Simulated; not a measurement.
# GaBi: single-point calculation

The run: single-point calculation of GaBi (I-4m2, 2 atoms in the cell). Method and program: DFT PBE, scalar-relativistic, plane waves, PAW, no spin polarisation.

The structure derives from a Materials Project entry. It belongs to a series of runs on one base structure; here: strain -0.080 along x and y, +0.000 along z, atoms carried along. Figures and captions count atoms from 1; the log counts them from 0 in places.

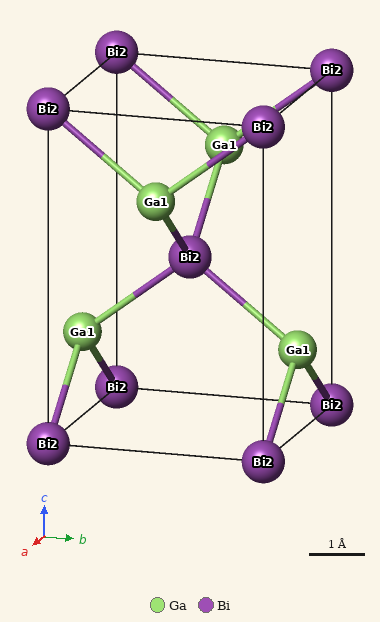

Figure 1. The structure (ball-and-stick view of the cell 2 times as large as that of the calculation, set on its symmetry axes, seen slightly off an axis; atoms are numbered from 1 in the order of the input).

## Input file
```yaml
crystal:
  lattice:
    - [0.0, 2.92805111, 3.18266425]
    - [2.92805111, 0.0, 3.18266425]
    - [2.92805111, 2.92805111, 0.0]
  atoms:
    - { symbol: Ga, position: [0.25, 0.25, 0.25] }
    - { symbol: Bi, position: [0.0, 0.0, 0.0] }
basis:
  ecutwfc: 420
kpoints:
  mp_grid: { grid: [14, 14, 14] }
hamiltonian:
  xc: pbe
scf:
  occupations: { method: gaussian, width: 0.15 }
output:
  forces: true
  stress: true
  eigenvalues: true
```

Launched with:
```bash
dft run input.yaml --threads 1 --pin off --max-ram 1228MiB --backend cpu --events-out ev --progress --plain --runs-dir out
```

## What the program printed
```
Engine: dft, aarch64-unknown-linux-gnu
Pseudopotentials: kind: paw
Pseudopotential: Ga, paw, valence charge 13, recommended cutoff 420 eV (normal), Ga.paw
Pseudopotential: Bi, paw, valence charge 15, recommended cutoff 420 eV (normal), Bi.paw
Functional definition: PBE
  parameter kappa = 0.804
  parameter beta = 0.06672455060314922
  exchange = pbe_x(kappa = kappa, mu = beta*pi^2/3)
  correlation = pbe_c(beta = beta)
Crystal: 2 atoms, lattice volume = 54.573 Å³
Basis set: ecut = 420 eV, 1079 PW (Γ), exchange–correlation on 60×60×60 points (8 copies of the dense FFT grid, shifted against one another)
Bands: 18, of which v1, the nominal top of the filled ones, is band 14 counted from 1 (13 counted from 0)
Symmetry: 8 space group operations
Space group: I-4m2 (ITA 119), of the structure as read, at distance tolerance 3.8e-5 Å
k-points: 244 of 2744 (time reversal used)
Non-local potential: Ga, projectors of the file, l = 0: 2, l = 1: 2, l = 2: 3, l = 3: 1
Non-local potential: Bi, projectors of the file, l = 0: 2, l = 1: 2, l = 2: 2, l = 3: 2
PAW form: soft (Blöchl's): semilocal exchange-correlation on the pseudo side does not see the compensation charge
PAW one-centre angular grid: Ga, 590 points (default); XC on 64 Gauss nodes
PAW one-centre angular grid: Bi, 590 points (default); XC on 64 Gauss nodes
Initial density: superposition of atomic densities (neutral atoms: chi_scale 0, normalization atom), corrected by the library's trained network
Initial wavefunctions: pseudopotential atomic-orbital guess
Functional: x = pbe(κ = 0.804, μ = 0.2195149727645171), c = pbe(β = 0.06672455060314922)
SCF iter   1: F=—  HF=-16179.149984 eV  |F-HF|=—  |Δ(HF+E_count)|=         —  Δρ=1.09e-3  dr2=1.01e-3  ethr=1.77e-3  ⟨swp⟩=5.2  Hψ=20900  notcnv=0
preconditioner: auto → Kerker (q_TF=auto, 2.441 Å⁻¹)  [metal: Δε(μ)=0.135 eV  Ē_g=19.328 eV  σ=0.150 eV  W_gap=0.42  n_scr=14 (ndim 8)  ℏωp=26.6 eV  f_vac=0.059  D(μ)=0.10/eV (n_scr^D=0)]
SCF iter   2: F=—  HF=-16179.150294 eV  |F-HF|=—  |Δ(HF+E_count)|=   3.10e-4  Δρ=7.51e-4  dr2=5.58e-4  ethr=3.61e-6  ⟨swp⟩=2.4  Hψ=8478  notcnv=0
SCF iter   3: F=—  HF=-16179.150573 eV  |F-HF|=—  |Δ(HF+E_count)|=   2.78e-4  Δρ=3.62e-4  dr2=8.04e-5  ethr=1.99e-6  ⟨swp⟩=2.0  Hψ=6588  notcnv=0
SCF iter   4: F=—  HF=-16179.150577 eV  |F-HF|=—  |Δ(HF+E_count)|=   4.10e-6  Δρ=1.80e-4  dr2=3.07e-5  ethr=2.87e-7  ⟨swp⟩=2.0  Hψ=6588  notcnv=0
SCF iter   5: F=—  HF=-16179.150594 eV  |F-HF|=—  |Δ(HF+E_count)|=   1.78e-5  Δρ=7.59e-5  dr2=6.11e-6  ethr=1.09e-7  ⟨swp⟩=2.6  Hψ=6874  notcnv=0
SCF iter   6: F=—  HF=-16179.150599 eV  |F-HF|=—  |Δ(HF+E_count)|=   4.35e-6  Δρ=3.26e-5  dr2=5.38e-7  ethr=2.18e-8  ⟨swp⟩=3.0  Hψ=7823  notcnv=0
SCF iter   7: F=-16179.150599 eV  HF=-16179.150599 eV  |F-HF|=5.37e-8  |Δ(HF+E_count)|=   4.00e-7  Δρ=9.52e-6  dr2=5.02e-8  ethr=3.57e-10  ⟨swp⟩=3.8  Hψ=19204  notcnv=0
SCF 1 converged in 7 iterations: F = -16179.150599 eV  dr2 = 5.02e-8
  greatest PAW one-centre occupation: 0.994 electrons in one spin orbital (limit 2), on the Ga atom at site 0 (counted from 0), in its partial waves of l = 2
SCF converged after 7 iterations
Free energy (F): -16179.150599 eV
Harris-Foulkes:  -16179.150599 eV  (|F-HF|=5.37e-8)
Internal energy: -16179.149448 eV  (E = F + TS)
E sigma→0 (E₀):  -16179.150023 eV
Entropy (-TS):   -0.001152 eV (-0.576 meV/atom)
Fermi energy:    9.925542 eV
--- Per-component energies (eV) ---
  E_band       = -153.192826
  E_kinetic    = 422.691458
  E_local      = -3689.704519  (includes V_loc(G=0)·N_el)
  E_nonlocal   = 981.547213
  E_hartree    = 1514.954184
  E_xc         = -221.443354
  E_vxc        = -203.841347  (∫ρ·V_xc dr)
  E_paw        = -12650.512384  (= ΣΔE_a)
  E_vpaw       = -693.795002  (= ΣTr[D̂ρ^β])
  E_aug_tail   = -0.000554  (compensation charges beyond the density's cutoff)
  E_ewald      = -2536.681491
  E_smearing   = -0.001152  (= −TS)
  E_closure    = -0.000000  (closes the sum)
  Σ components = -16179.150599   (vs F -16179.150599, Δ=0.00e0)
--- Forces (eV/Å), atoms counted from 1 ---
  atom   1  Ga    -0.00000000     0.00000000     0.00000000
  atom   2  Bi     0.00000000     0.00000000     0.00000000
  max |Σ_I F_I| component: 2.78e-17 eV/Å
--- Stress (GPa, compression-positive) ---
       12.807497      -0.000000      -0.000000
       -0.000000      12.807497       0.000000
       -0.000000       0.000000      10.165641
  P = ⅓ Tr σ = 11.9269 GPa (119.269 kbar)
--- Band table (eV; the first three rows and the last of 244) ---
  k-point 0: bands = ["-13.1135", "-13.1135", "-13.1091", "-13.0585", "-13.0403", "-5.5760", "-5.5650", "-5.5650", "-5.5106", "-5.5079", "-3.4372", "8.9860", "9.5435", "10.1570", "10.1570", "12.5549", "12.5549", "12.8225"]
  k-point 1: bands = ["-13.1135", "-13.1129", "-13.1083", "-13.0581", "-13.0404", "-5.5774", "-5.5674", "-5.5641", "-5.5109", "-5.5079", "-3.3810", "8.1770", "9.5950", "10.0501", "10.4135", "12.6181", "12.7076", "13.0518"]
  k-point 2: bands = ["-13.1135", "-13.1115", "-13.1061", "-13.0569", "-13.0405", "-5.5869", "-5.5682", "-5.5616", "-5.5115", "-5.5079", "-3.2163", "6.9666", "9.3222", "9.8028", "10.5024", "12.9659", "13.0723", "13.6526"]
  k-point 243: bands = ["-13.1248", "-13.0922", "-13.0922", "-13.0635", "-13.0276", "-5.6619", "-5.5245", "-5.5245", "-5.5217", "-5.5186", "-1.3661", "2.2327", "7.2829", "7.2829", "10.9943", "11.1452", "18.9474", "18.9474"]
```

## Key numbers

```tsv
quantity	value
outcome	converged
space group (tolerance 0.01 Å)	I-4m2 (119)
electrons treated	28
free energy	−16179.1506 eV
Fermi energy	9.926 eV
gap on the k-point mesh	none (metallic)
pressure	11.93 GPa
largest force (length of the vector)	under 0.001 eV/Å
hardware	1 thread of an Arm (aarch64) CPU, shared host
wall time	26 s
peak memory	0.52 GiB
```

## Notes

Spin–orbit coupling is left out, which matters for Bi. The cell is under a pressure of 11.9 GPa at this level, so it is not at its equilibrium volume.
